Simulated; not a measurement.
# Magnetic state of EuAgAs from several starts, part 2 of 2

Wanted: the moments of EuAgAs and the energy of each order that was tried.

Plane-wave spin-polarised DFT; first run at PBEsol with U = 6 eV on Eu f; each input names its own settings.

So far, largest site moment (μB): step 2 (run 1 (ferro ++)) 6.93; step 3 (start 2: antiferro +−) 6.94.

In doubt: couplings from runs with rigid moments are approximate, which bears on exchange couplings and what follows from them.

## 4. Run 3 (antiferro q=(0,0,1/2) +−+−)

Level of this step: PBEsol with U = 6 eV on Eu f; plane-wave spin-polarised DFT, collinear, default PAW files, self-consistent single point.

Wavevectors q are in fractions of the reciprocal vectors of the first cell as typed.

This order needs a doubled cell of 12 atoms.

Input file input.yaml:

```yaml
crystal:
  lattice:
    - [4.516, 0.0, 0.0]
    - [-2.258, 3.9109707235, 0.0]
    - [0.0, 0.0, 16.214]
  atoms:
    - { symbol: Eu, position: [0.0, 0.0, 0.0], spin: 7.0 }
    - { symbol: Eu, position: [0.0, 0.0, 0.5], spin: -7.0 }
    - { symbol: Eu, position: [0.0, 0.0, 0.25], spin: 7.0 }
    - { symbol: Eu, position: [0.0, 0.0, 0.75], spin: -7.0 }
    - { symbol: Ag, position: [0.3333333333, 0.6666666667, 0.375] }
    - { symbol: Ag, position: [0.3333333333, 0.6666666667, 0.875] }
    - { symbol: Ag, position: [0.6666666667, 0.3333333333, 0.125] }
    - { symbol: Ag, position: [0.6666666667, 0.3333333333, 0.625] }
    - { symbol: As, position: [0.3333333333, 0.6666666667, 0.125] }
    - { symbol: As, position: [0.3333333333, 0.6666666667, 0.625] }
    - { symbol: As, position: [0.6666666667, 0.3333333333, 0.375] }
    - { symbol: As, position: [0.6666666667, 0.3333333333, 0.875] }
magnetization:
  spin_polarized: true
kpoints:
  mp_grid: { grid: [12, 12, 3] }
hamiltonian:
  xc: pbesol
  hubbard:
    sites: [{ species: Eu, l: f, u_eff: 6.0 }]
    projectors: ortho-atomic
scf:
  occupations: { method: fermi_dirac, width: 0.15 }
  lower_state_search: "off"
checkpoint:
  write: ground.run
  compress: false
  write_wavefunctions: false
  write_every: 100000
```

Launch:

```bash
$ dft run input.yaml --threads 4 --pin off --max-ram 8192MiB --backend cpu --events-out ev --progress --plain --runs-dir out
```

Numbers of over 12 decimals in the logs are rounded to 6 here.

The program printed:

```text
[...]
Crystal: 12 atoms, lattice volume = 286.371 Å³
Basis set: ecut = 420 eV, 5569 PW (Γ)
Bands: 140, of which v1, the nominal top of the filled ones, is band 102 counted from 1 (101 counted from 0)
Symmetry: 12 space group operations
[...]
k-points: 38 of 432 (time reversal used)
[...]
Starting moments: Σ|m| = 28 μB on 4 of 12 sites
[...]
k-point 1 ↑: bands = [... 98 lower, 12.5339, 12.5339, 12.7545, 12.8830, 12.8830, 13.0775, 13.4007, 13.4574, ... 36 higher]
  k-point 2 ↑: bands = [... 98 lower, 11.9381, 12.1290, 12.1385, 12.6057, 13.2187, 13.6243, 13.6558, 13.8330, ... 36 higher]
  k-point 37 ↓: bands = [... 98 lower, 11.2203, 11.2259, 11.3716, 11.3771, 13.6891, 13.7341, 14.1298, 14.1896, ... 36 higher]
Occupation matrices written to <dir>
[key lines of the parts left out:]
SCF converged after 17 iterations (15 of them on 140 bands)
Magnetization: 0.0000 μB (102.0000 up, 102.0000 down)
Free energy (F): -84007.238246 eV
Fermi energy:    12.655406 eV
```

The job ended after 2.7 min (4 threads of Arm Neoverse V1, shared host; peak memory 2.7 GiB).

Site moment by atom:

| atom | site moment (μB) |
| --- | --- |
| Eu1 | 6.94 |
| Eu2 | -6.94 |
| Eu3 | 6.94 |
| Eu4 | -6.94 |
| Ag5 | 0.00 |
| Ag6 | 0.00 |
| Ag7 | -0.01 |
| Ag8 | 0.01 |
| As9 | -0.04 |
| As10 | 0.04 |
| As11 | 0.00 |
| As12 | 0.00 |

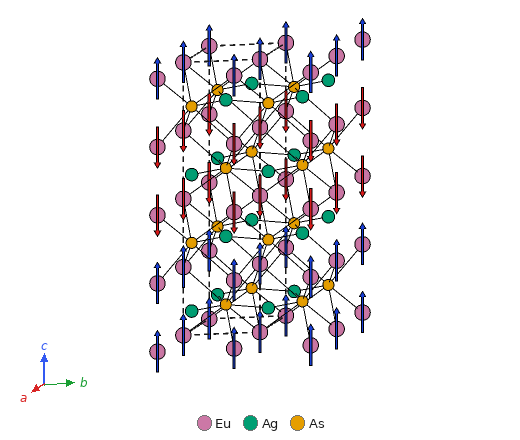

Site moment as arrows, the longest 6.94 μB. Up and down stand for the sign. Arrows give size and sign along the axis of quantisation, drawn up and down the page. The two directions have two colours. Bonds to atoms that aren't drawn are left out. 2×2×1 cells are drawn. Some periodic images of atoms are drawn too.

The run ends antiferromagnetic, with moments up to 6.94 μB, 0.0891 meV an atom above the first run in free energy.

## 5. Run 4 (antiferro q=(0,1/2,1/2) +−+−)

The cell is doubled to 12 atoms to hold this order.

This run holds the same structure in another cell (b 4.516 → 9.032 Å, c 16.214 → 9.280 Å, α 90.0 → 60.9°, β 90.0 → 104.1°).

input.yaml, the sections that differ from step 4:

```yaml
crystal:
  lattice:
    - [4.516, 0.0, 0.0]
    - [-4.516, 7.821941447, 0.0]
    - [-2.258, 3.9109707235, 8.107]
  atoms:
    - { symbol: Eu, position: [0.0, 0.0, 0.0], spin: 7.0 }
    - { symbol: Eu, position: [0.0, 0.5, 0.0], spin: -7.0 }
    - { symbol: Eu, position: [0.0, 0.75, 0.5], spin: 7.0 }
    - { symbol: Eu, position: [0.0, 0.25, 0.5], spin: -7.0 }
    - { symbol: Ag, position: [0.3333333333, 0.9583333334, 0.75] }
    - { symbol: Ag, position: [0.3333333333, 0.4583333333, 0.75] }
    - { symbol: Ag, position: [0.6666666667, 0.0416666666, 0.25] }
    - { symbol: Ag, position: [0.6666666667, 0.5416666666, 0.25] }
    - { symbol: As, position: [0.3333333333, 0.2083333333, 0.25] }
    - { symbol: As, position: [0.3333333333, 0.7083333333, 0.25] }
    - { symbol: As, position: [0.6666666667, 0.7916666666, 0.75] }
    - { symbol: As, position: [0.6666666667, 0.2916666666, 0.75] }
kpoints:
  mp_grid: { grid: [12, 6, 12] }
# magnetization, hamiltonian, scf, checkpoint: as in step 4
```

The program printed:

```text
band count auto-derived: 142, from the close of a first SCF at 140 (N_el = 204.0; filled up to band 102; 140 by the electrons, moments and atoms)
Engine: dft, aarch64-unknown-linux-gnu
Pseudopotentials: kind: paw
Pseudopotential: Eu, paw, valence charge 17, recommended cutoff 420 eV (normal), Eu.paw
Pseudopotential: Ag, paw, valence charge 19, recommended cutoff 420 eV (normal), Ag.paw
Pseudopotential: As, paw, valence charge 15, recommended cutoff 420 eV (normal), As.paw
Functional definition: PBEsol
  exchange = pbesol_x
  correlation = pbesol_c
[...]
SCF iter  15: F=—  HF=-84007.230622 eV  |F-HF|=—  |Δ(HF+E_count)|=   8.72e-6  Δρ=2.56e-5 (↑2.56e-5 ↓2.56e-5)  dr2=2.07e-6  dr2_m=1.19e-6  M=0.000 μB ∫|m|=28.487 μB  β_m=0.74  ethr=6.45e-9  ⟨swp⟩=2.5  Hψ=33325  notcnv=0  defer=2596
SCF iter  16: F=—  HF=-84007.230621 eV  |F-HF|=—  |Δ(HF+E_count)|=   2.46e-7  Δρ=8.74e-6 (↑8.74e-6 ↓8.74e-6)  dr2=3.68e-7  dr2_m=1.37e-7  M=0.000 μB ∫|m|=28.487 μB  β_m=0.80  ethr=1.01e-9  ⟨swp⟩=2.5  Hψ=33487  notcnv=0  defer=2596
SCF iter  17: F=—  HF=-84007.230621 eV  |F-HF|=—  |Δ(HF+E_count)|=   4.36e-8  Δρ=2.40e-6 (↑2.40e-6 ↓2.40e-6)  dr2=1.07e-7  dr2_m=4.71e-9  M=0.000 μB ∫|m|=28.488 μB  β_m=0.89  ethr=1.80e-10  ⟨swp⟩=2.0  Hψ=32534  notcnv=0  defer=2596
```

The job ended after 6.5 min (4 threads; peak memory 7 GiB).

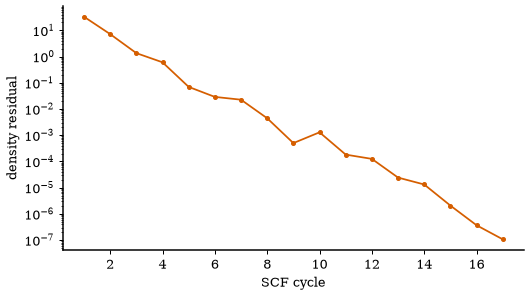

Residual by cycle in this run.

The run was cut off at its time limit.

After 17 cycles the residual stands at 1.1e-7.

## 6. Start 5: antiferro q=(0,1/2,0) +−+−

This order needs a doubled cell of 12 atoms.

This run holds the same structure in another cell (b 4.516 → 9.032 Å, c 16.214 → 8.107 Å).

input.yaml, the sections that differ from step 5:

```yaml
crystal:
  lattice:
    - [4.516, 0.0, 0.0]
    - [-4.516, 7.821941447, 0.0]
    - [0.0, 0.0, 8.107]
  atoms:
    - { symbol: Eu, position: [0.0, 0.0, 0.0], spin: 7.0 }
    - { symbol: Eu, position: [0.0, 0.5, 0.0], spin: -7.0 }
    - { symbol: Eu, position: [0.0, 0.0, 0.5], spin: 7.0 }
    - { symbol: Eu, position: [0.0, 0.5, 0.5], spin: -7.0 }
    - { symbol: Ag, position: [0.3333333333, 0.3333333334, 0.75] }
    - { symbol: Ag, position: [0.3333333333, 0.8333333333, 0.75] }
    - { symbol: Ag, position: [0.6666666667, 0.1666666666, 0.25] }
    - { symbol: Ag, position: [0.6666666667, 0.6666666666, 0.25] }
    - { symbol: As, position: [0.3333333333, 0.3333333334, 0.25] }
    - { symbol: As, position: [0.3333333333, 0.8333333333, 0.25] }
    - { symbol: As, position: [0.6666666667, 0.1666666666, 0.75] }
    - { symbol: As, position: [0.6666666667, 0.6666666666, 0.75] }
kpoints:
  mp_grid: { grid: [12, 6, 6] }
# magnetization, hamiltonian, scf, checkpoint: as in step 5
```

The program printed:

```text
band count auto-derived: 142, from the close of a first SCF at 140 (N_el = 204.0; filled up to band 102; 140 by the electrons, moments and atoms)
Engine: dft, aarch64-unknown-linux-gnu
Pseudopotentials: kind: paw
Pseudopotential: Eu, paw, valence charge 17, recommended cutoff 420 eV (normal), Eu.paw
Pseudopotential: Ag, paw, valence charge 19, recommended cutoff 420 eV (normal), Ag.paw
[...]
preconditioner: auto → Kerker (q_TF=auto, 2.578 Å⁻¹)  [metal: Δε(μ)=0.099 eV  Ē_g=11.942 eV  σ=0.150 eV  W_gap=0.16  n_scr=78 (ndim 8)  ℏωp=24.4 eV  f_vac=0.000  D(μ)=0.74/eV (n_scr^D=0)]
spin=Collinear: Kerker preconditioning applied to the charge; magnetization (m = ρ↑ − ρ↓) channel mixes plain (no charge-response kernel on spin).
[key lines of the parts left out:]
SCF converged after 15 iterations
Magnetization: 0.0000 μB (102.0000 up, 102.0000 down)
Free energy (F): -84007.235343 eV
Fermi energy:    12.665930 eV
```

It took 6.5 min on 4 threads; peak memory 6.1 GiB.

The run was cut off at the time limit after its SCF loop had closed; no result of it is taken.

## 7. Run 6 (antiferro q=(0,1/2,0) +−−+)

A self-consistent run from these starting moments shows which magnetic state they lead to.

This order needs a doubled cell of 12 atoms.

This run holds the same structure in another cell (b 4.516 → 9.032 Å, c 16.214 → 8.107 Å).

Changes to input.yaml since step 6:

```diff
@@ -8,4 +8,4 @@
     - { symbol: Eu, position: [0.0, 0.5, 0.0], spin: -7.0 }
-    - { symbol: Eu, position: [0.0, 0.0, 0.5], spin: 7.0 }
-    - { symbol: Eu, position: [0.0, 0.5, 0.5], spin: -7.0 }
+    - { symbol: Eu, position: [0.0, 0.0, 0.5], spin: -7.0 }
+    - { symbol: Eu, position: [0.0, 0.5, 0.5], spin: 7.0 }
     - { symbol: Ag, position: [0.3333333333, 0.3333333334, 0.75] }
```

The program printed:

```text
[...]
Crystal: 12 atoms, lattice volume = 286.371 Å³
Basis set: ecut = 420 eV, 5579 PW (Γ)
Bands: 140, of which v1, the nominal top of the filled ones, is band 102 counted from 1 (101 counted from 0)
Symmetry: 8 space group operations
[...]
k-points: 100 of 432
[...]
Starting moments: Σ|m| = 28 μB on 4 of 12 sites
[...]
k-point 1 ↑: bands = [... 98 lower, 11.8331, 11.8369, 12.7688, 12.8305, 12.8470, 12.9009, 13.2755, 13.4471, ... 36 higher]
  k-point 2 ↑: bands = [... 98 lower, 12.0143, 12.0143, 12.5703, 12.5756, 13.0717, 13.0757, 13.2206, 13.3983, ... 36 higher]
  k-point 99 ↓: bands = [... 98 lower, 11.3002, 11.3002, 11.4797, 11.4797, 13.3675, 13.3675, 13.6827, 13.6827, ... 36 higher]
Occupation matrices written to <dir>
[key lines of the parts left out:]
SCF converged after 17 iterations (15 of them on 140 bands)
Magnetization: 0.0000 μB (102.0000 up, 102.0000 down)
Free energy (F): -84007.227306 eV
Fermi energy:    12.671287 eV
```

Elapsed: 3.6 min, on 4 threads; peak memory 5.6 GiB.

The run ends antiferromagnetic, with moments up to 6.94 μB, 1.00 meV an atom above the first run in free energy.

## 8. The states side by side

Lowest of the starts tried; no proof of the ground state. Ranking, by row:

| typed order | final state | order kept | energy over the lowest (meV an atom) | energy (meV a magnetic atom) | largest moment (μB) | net moment (μB a cell) | atoms |
| --- | --- | --- | --- | --- | --- | --- | --- |
| ferro ++ | ferromagnetic | yes | 0 | 0 | 6.935 | 14.02 | 6 |
| antiferro q=(0,0,1/2) +-+- | antiferromagnetic | yes | 0.089 | 0.267 | 6.94 | 0 | 12 |
| antiferro +- | antiferromagnetic | yes | 0.339 | 1.016 | 6.942 | 0 | 6 |
| antiferro q=(0,1/2,0) +--+ | antiferromagnetic | yes | 1.001 | 3.002 | 6.936 | 0 | 12 |

## 9. Check by the couplings

Couplings from a run on the lowest state (rigid moments), the nearest shells, then any above a tenth of the largest J:

| pair | distance (Å) | mean J (meV) | range within the shell (meV) |
| --- | --- | --- | --- |
| Eu–Eu | 4.05 | 0.472 | 0 |
| Eu–Eu | 4.52 | 0.172 | 0 |
| Eu–Eu | 6.07 | -0.0309 | 0 |
| Eu–Eu | 7.82 | -0.0330 | 0 |
| Eu–Eu | 8.11 | 0.0184 | 0 |
| Eu–Eu | 8.81 | 0.0183 | 0 |
| Eu–Eu | 9.03 | 0.0131 | 0 |
| Eu–Eu | 9.28 | -0.00347 | 0 |

With E = −Σ J e·e over ordered pairs, summed pair by pair out to 11.27 Å, the orders cost (meV a magnetic atom):

| typed order | self-consistent | from the couplings |
| --- | --- | --- |
| ferro ++ | 0.0 | 0.0 |
| antiferro q=(0,0,1/2) +-+- | 0.3 | 0.7 |
| antiferro +- | 1.0 | 1.7 |
| antiferro q=(0,1/2,0) +--+ | 3.0 | 2.8 |

## 10. Outcome

| Item | Value |
| --- | --- |
| lowest state found | ferromagnetic (typed ferro ++) |
| largest site moment in that state | 6.93 μB |
| net moment a cell in that state | 14.0 μB |
| next state | antiferromagnetic, 0.267 meV a magnetic atom higher |

**Reading.** Of the runs that finished, the ferromagnetic state from the start «ferro ++» lies lowest, with moments up to 6.93 μB, 0.27 meV a magnetic atom below the next, an antiferromagnetic state. The two lowest states lie so close that the mesh, the functional or spin–orbit coupling could swap them. The moments on Eu change by no more than 1 % between the orders, so they keep their size. The couplings rank the orders as the self-consistent runs do; the largest miss is 0.665 meV, on an order at 1.02 meV. Not in the ranking, since the run did not finish: «antiferro q=(0,1/2,1/2) +−+−» and «antiferro q=(0,1/2,0) +−+−». The smearing matters: by the energies extrapolated to zero width, «antiferro q=(0,0,1/2) +−+−» would come first. These are free energies at a smearing of 0.15 eV; extrapolated to zero width the step to the next state is -0.0542 meV a magnetic atom.

Caveats: Only free energies at a smearing of 0.15 eV are compared; with states at the Fermi level the differences shift at zero width. Only 4 distinct collinear end states were compared; further patterns, canted and longer-period orders are not in the ranking. The cell is a database entry; whether it is the phase that this substance takes at low temperature was not checked, so the results belong to this structure alone. The program's own search for lower states was off in the run that this rests on. The 4f shell is half filled, so it carries no orbital moment to first order.

[Logs and program files are shortened in this print: banners, set-up blocks, solver, clock and traceback lines can be left out without a mark of their own.]

[Logs are printed without paths, hosts, clocks, repeated set-up lines and the standing remarks that a program may print on its own settings, such as how far it seeks lower states.]

[Hosts, paths, dates, database ids (printed as entryN), source tags and the programs' standing remarks are cut or masked in the printed files.]

[Where a cell is said to come from a database of computed structures, the database is the Materials Project.]
